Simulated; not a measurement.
**How Cs2HgSe2 absorbs and reflects light**

What colour and refractive index does Cs2HgSe2 have at this level of theory?

Program: an electronic-structure code. Level of theory: DFT, PBE, plane-wave PAW, default files, scalar-relativistic, independent-particle optical response without local fields. Results are calculated unless marked as measured.

### 1. The starting structure

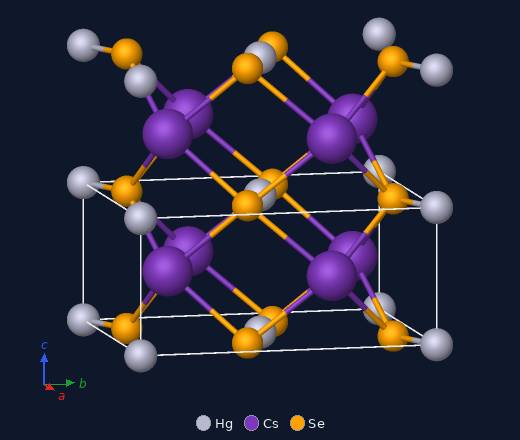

The cell as given, slightly off an axis (mercury light grey, caesium purple, selenium orange). 1×1×2 cells are drawn. Bonds to atoms that aren't drawn are left out. Some periodic images of atoms are drawn too.

### 2. Ground state and bands

First the ground state: is it a metal or has it a gap?

This step: DFT, PBE, plane-wave PAW, default files, scalar-relativistic, ground state.

Input file input.yaml:

```yaml
crystal:
  lattice:
    - [8.1849, 0.0, 0.0]
    - [0.0, 10.3302, 0.0]
    - [0.0, 0.0, 4.7112]
  atoms:
    - { symbol: Hg, position: [0.0, 0.0, 0.0] }
    - { symbol: Hg, position: [0.5, 0.5, 0.0] }
    - { symbol: Cs, position: [0.10778, 0.33311, 0.5] }
    - { symbol: Cs, position: [0.89222, 0.66689, 0.5] }
    - { symbol: Cs, position: [0.60778, 0.16689, 0.5] }
    - { symbol: Cs, position: [0.39222, 0.83311, 0.5] }
    - { symbol: Se, position: [0.26975, 0.09445, 0.0] }
    - { symbol: Se, position: [0.73025, 0.90555, 0.0] }
    - { symbol: Se, position: [0.76975, 0.40555, 0.0] }
    - { symbol: Se, position: [0.23025, 0.59445, 0.0] }
kpoints:
  mp_grid: { grid: [3, 3, 5] }
  band_path:
    path:
      - [[0.0, 0.0, 0.0], [0.0, 0.0, 0.5], [0.5, 0.0, 0.5], [0.5, 0.0, 0.0], [0.0, 0.0, 0.0], [0.0, 0.5, 0.0], [0.0, 0.5, 0.5], [0.5, 0.5, 0.5], [0.5, 0.5, 0.0], [0.0, 0.5, 0.0]]
      - [[0.5, 0.0, 0.0], [0.5, 0.5, 0.0]]
      - [[0.0, 0.5, 0.5], [0.0, 0.0, 0.5]]
      - [[0.5, 0.0, 0.5], [0.5, 0.5, 0.5]]
    npoints: 5
scf:
  occupations: { method: fermi_dirac, width: 0.05 }
  n_extra_bands: 14
hamiltonian:
  xc: pbe
  pseudopotentials: { kind: paw }
output:
  forces: true
  stress: true
  populations: true
  write_bands: true
```

On the command line:

```sh
$ dft run input.yaml --threads 4 --pin off --max-ram 8192MiB --backend cpu --events-out ev --progress --plain --runs-dir out
```

Numbers of over 12 decimals in the logs are rounded to 6 here.

Output:

```text
scf.n_extra_bands = 14 over 70 filled bands (N_el = 140.0): the run solves 84 bands
Engine: dft, aarch64-unknown-linux-gnu
Pseudopotentials: kind: paw
Pseudopotential: Hg, paw, valence charge 20, recommended cutoff 420 eV (normal), Hg.paw
Pseudopotential: Cs, paw, valence charge 9, recommended cutoff 420 eV (normal), Cs.paw
Pseudopotential: Se, paw, valence charge 16, recommended cutoff 420 eV (normal), Se.paw
Functional definition: PBE
  parameter kappa = 0.804
  parameter beta = 0.066725
  exchange = pbe_x(kappa = kappa, mu = beta*pi^2/3)
  correlation = pbe_c(beta = beta)
Crystal: 10 atoms, lattice volume = 398.340 Å³
Basis set: ecut = 420 eV, 7743 PW (Γ), exchange–correlation on 120×144×64 points (8 copies of the dense FFT grid, shifted against one another)
Bands: 84, of which v1, the nominal top of the filled ones, is band 70 counted from 1 (69 counted from 0)
Symmetry: 8 space group operations
Space group: Pbam (ITA 55), of the structure as read, at distance tolerance 7.4e-5 Å
k-points: 12 of 45
Non-local potential: Hg, projectors of the file, l = 0: 3, l = 1: 2, l = 2: 2, l = 3: 1
Non-local potential: Cs, projectors of the file, l = 0: 3, l = 1: 2, l = 2: 2, l = 3: 2
Non-local potential: Se, projectors of the file, l = 0: 2, l = 1: 2, l = 2: 3, l = 3: 1
PAW form: soft (Blöchl's): semilocal exchange-correlation on the pseudo side does not see the compensation charge
PAW one-centre angular grid: Hg, 590 points (default); XC on 64 Gauss nodes
PAW one-centre angular grid: Cs, 194 points (default); XC on 64 Gauss nodes
PAW one-centre angular grid: Se, 590 points (default); XC on 64 Gauss nodes
Initial density: superposition of atomic densities (neutral atoms: chi_scale 0, normalization atom), corrected by the library's trained network
Initial wavefunctions: pseudopotential atomic-orbital guess
Functional: x = pbe(κ = 0.804, μ = 0.219515), c = pbe(β = 0.066725)
SCF iter   1: F=—  HF=-72195.090371 eV  |F-HF|=—  |Δ(HF+E_count)|=         —  Δρ=6.25e-4  dr2=1.31e-3  ethr=1.77e-3  ⟨swp⟩=7.8  Hψ=4336  notcnv=0  defer=4
preconditioner: auto → Resta (q_TF=auto, 2.292 Å⁻¹)  ε∞=3.5  [insulator: Δε(μ)=1.995 eV  Ē_g=10.222 eV  σ=0.050 eV  W_gap=1.00  n_scr=76 (ndim 8)  ℏωp=16.2 eV  f_vac=0.107  D(μ)=0.00/eV (n_scr^D=0)  ε∞_Penn≈3.5]
SCF iter   2: F=—  HF=-72195.094005 eV  |F-HF|=—  |Δ(HF+E_count)|=   3.63e-3  Δρ=4.32e-4  dr2=8.97e-4  ethr=9.37e-7  ⟨swp⟩=3.0  Hψ=2040  notcnv=0  defer=28
SCF iter   3: F=—  HF=-72195.094390 eV  |F-HF|=—  |Δ(HF+E_count)|=   3.86e-4  Δρ=1.68e-4  dr2=8.41e-5  ethr=6.41e-7  ⟨swp⟩=2.0  Hψ=1337  notcnv=0  defer=28
SCF iter   4: F=—  HF=-72195.094587 eV  |F-HF|=—  |Δ(HF+E_count)|=   1.97e-4  Δρ=4.87e-5  dr2=1.47e-5  ethr=6.01e-8  ⟨swp⟩=2.0  Hψ=1649  notcnv=0  defer=28
SCF iter   5: F=—  HF=-72195.094596 eV  |F-HF|=—  |Δ(HF+E_count)|=   9.04e-6  Δρ=3.01e-5  dr2=7.94e-6  ethr=1.05e-8  ⟨swp⟩=2.0  Hψ=1649  notcnv=0  defer=28
SCF iter   6: F=—  HF=-72195.094596 eV  |F-HF|=—  |Δ(HF+E_count)|=   2.41e-7  Δρ=9.50e-6  dr2=8.72e-7  ethr=5.67e-9  ⟨swp⟩=2.1  Hψ=1260  notcnv=0  defer=28
SCF iter   7: F=-72195.094597 eV  HF=-72195.094597 eV  |F-HF|=4.50e-8  |Δ(HF+E_count)|=   7.97e-8  Δρ=3.49e-6  dr2=8.96e-8  ethr=7.14e-11  ⟨swp⟩=10.2  Hψ=5115  notcnv=0
SCF 1 converged in 7 iterations: F = -72195.094597 eV  dr2 = 8.96e-8
  greatest PAW one-centre occupation: 1.000 electrons in one spin orbital (limit 2), on the Hg atom at site 1 (counted from 0), in its partial waves of l = 0
NSCF: frozen V_eff on 64 k-points
SCF converged after 7 iterations
Free energy (F): -72195.094597 eV
Harris-Foulkes:  -72195.094597 eV  (|F-HF|=4.50e-8)
Internal energy: -72195.094597 eV  (E = F + TS)
E sigma→0 (E₀):  -72195.094597 eV
Fermi energy:    6.328552 eV
--- Per-component energies (eV) ---
  E_band       = -2919.416612
  E_kinetic    = 2257.135892
  E_local      = -21440.092445  (includes V_loc(G=0)·N_el)
  E_nonlocal   = -2120.153161
  E_hartree    = 9950.561748
  E_xc         = -1559.573749
  E_vxc        = -1428.997599  (∫ρ·V_xc dr)
  E_paw        = -47799.812943  (= ΣΔE_a)
  E_vpaw       = -88.410484  (= ΣTr[D̂ρ^β])
  E_aug_tail   = -0.000538  (compensation charges beyond the density's cutoff)
  E_ewald      = -11483.159401
  E_smearing   = -0.000000  (= −TS)
  E_closure    = -0.000000  (closes the sum)
  Σ components = -72195.094597   (vs F -72195.094597, Δ=0.00e0)
--- Forces (eV/Å), atoms counted from 1 ---
  atom   1  Hg     0.00000000     0.00000000     0.00000000
  atom   2  Hg     0.00000000     0.00000000     0.00000000
  atom   3  Cs     0.00624042    -0.01038175     0.00000000
  atom   4  Cs    -0.00624042     0.01038175     0.00000000
  atom   5  Cs     0.00624042     0.01038175     0.00000000
  atom   6  Cs    -0.00624042    -0.01038175     0.00000000
  atom   7  Se     0.37061017     0.16129971     0.00000000
  atom   8  Se    -0.37061017    -0.16129971     0.00000000
  atom   9  Se     0.37061017    -0.16129971     0.00000000
  atom  10  Se    -0.37061017     0.16129971     0.00000000
  max |Σ_I F_I| component: 2.78e-17 eV/Å
--- Stress (GPa, compression-positive) ---
        2.495822       0.000000       0.000000
        0.000000       1.442075       0.000000
        0.000000       0.000000       1.211362
  P = ⅓ Tr σ = 1.7164 GPa (17.164 kbar)
--- Band table (eV; the first three rows and the last of 12) ---
  k-point 0: bands = [... 66 lower, 4.9182, 5.0730, 5.1983, 5.2332, 7.2647, 8.1194, 8.3837, 8.9609, ... 10 higher]
  k-point 1: bands = [... 66 lower, 4.7342, 4.8732, 5.0151, 5.0191, 7.5654, 8.1880, 8.2219, 9.0846, ... 10 higher]
  k-point 2: bands = [... 66 lower, 4.5981, 4.7275, 4.7602, 4.8983, 7.9362, 8.0834, 8.2605, 8.3358, ... 10 higher]
  k-point 11: bands = [... 66 lower, 4.6880, 4.7059, 5.0512, 5.1266, 7.8222, 7.8538, 8.1511, 8.3869, ... 10 higher]
--- Löwdin populations: 10 sites ---
  site symbol       q [e]
     0     Hg     19.0845
     1     Hg     19.0845
     2     Cs      8.2921
     3     Cs      8.2921
     4     Cs      8.2921
     5     Cs      8.2921
     6     Se     16.9802
     7     Se     16.9802
     8     Se     16.9802
     9     Se     16.9802
  spilling = 0.005298 (of n_electrons = 140.000000)
```

The job ended after 21 s (4 threads of Arm Neoverse V2, shared host; peak memory 1.7 GiB).

In the SCF lines HF is the Harris–Foulkes energy and dr2 the Hartree energy of the density residual, in eV; the loop may stop once dr2 is under the threshold and the program's other checks hold. Hψ counts applications of the Hamiltonian.

Numbers from this step:

* free energy: -72195.0946 eV
* Fermi energy: 6.329 eV
* gap by band count: 1.999 eV
* electrons: 140
* symmetry operations: 8
* pressure: 1.716 GPa
* gap on the k-mesh: 1.999 eV
* volume: 398.3 Å³
* gap on the path: 1.998 eV
* least direct gap on the path: 2.032 eV

There is a gap, 2.00 eV on the path, so no carriers' term is needed. The cell is left with a pressure of 1.7 GPa and forces up to 0.40 eV/Å, as it stands unrelaxed at this level.

Electronic bands along the path, in eV, zero at the Fermi level; v1 is the highest filled band, c1 the lowest empty one:

| point | v4 | v3 | v2 | v1 | c1 | c2 | c3 | c4 |
| --- | --- | --- | --- | --- | --- | --- | --- | --- |
| Γ | -1.41 | -1.26 | -1.13 | -1.09 | 0.94 | 1.79 | 2.06 | 2.63 |
| X | -1.77 | -1.65 | -1.61 | -1.38 | 1.73 | 1.76 | 1.79 | 1.93 |
| S | -1.66 | -1.66 | -1.17 | -1.17 | 1.37 | 1.37 | 1.62 | 1.62 |
| Y | -1.17 | -1.17 | -1.07 | -1.07 | 1.52 | 1.52 | 2.29 | 2.29 |
| Γ | -1.41 | -1.26 | -1.13 | -1.09 | 0.94 | 1.79 | 2.06 | 2.63 |
| Z | -1.58 | -1.58 | -1.10 | -1.10 | 1.41 | 1.41 | 2.39 | 2.39 |
| U | -1.65 | -1.65 | -1.48 | -1.48 | 1.76 | 1.76 | 1.88 | 1.88 |
| R | -1.75 | -1.75 | -1.17 | -1.17 | 1.33 | 1.33 | 2.11 | 2.11 |
| T | -1.28 | -1.28 | -1.09 | -1.09 | 1.87 | 1.87 | 1.89 | 1.89 |
| Z | -1.58 | -1.58 | -1.10 | -1.10 | 1.41 | 1.41 | 2.39 | 2.39 |
| jump to Y | -1.17 | -1.17 | -1.07 | -1.07 | 1.52 | 1.52 | 2.29 | 2.29 |
| T | -1.28 | -1.28 | -1.09 | -1.09 | 1.87 | 1.87 | 1.89 | 1.89 |
| jump to U | -1.65 | -1.65 | -1.48 | -1.48 | 1.76 | 1.76 | 1.88 | 1.88 |
| X | -1.77 | -1.65 | -1.61 | -1.38 | 1.73 | 1.76 | 1.79 | 1.93 |
| jump to S | -1.66 | -1.66 | -1.17 | -1.17 | 1.37 | 1.37 | 1.62 | 1.62 |
| R | -1.75 | -1.75 | -1.17 | -1.17 | 1.33 | 1.33 | 2.11 | 2.11 |

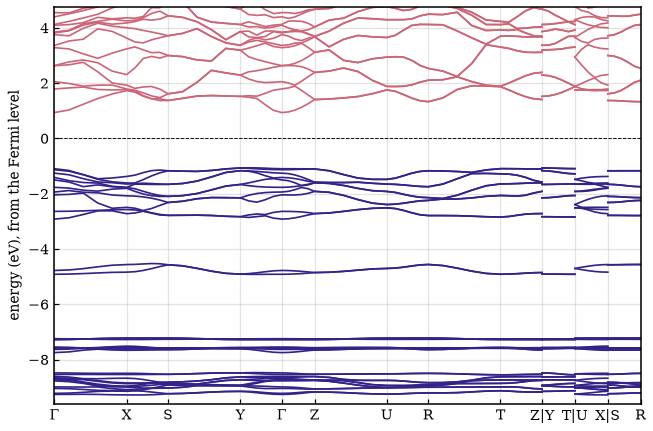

Electronic bands along the path; lines of filled and empty bands in two colours.

[end of part 1 of 2]

[Logs are printed without paths, hosts, clocks, repeated set-up lines and the standing remarks that a program may print on its own settings, such as how far it seeks lower states.]

[Hosts, paths, dates, database ids (printed as entryN), source tags and the programs' standing remarks are cut or masked in the printed files.]
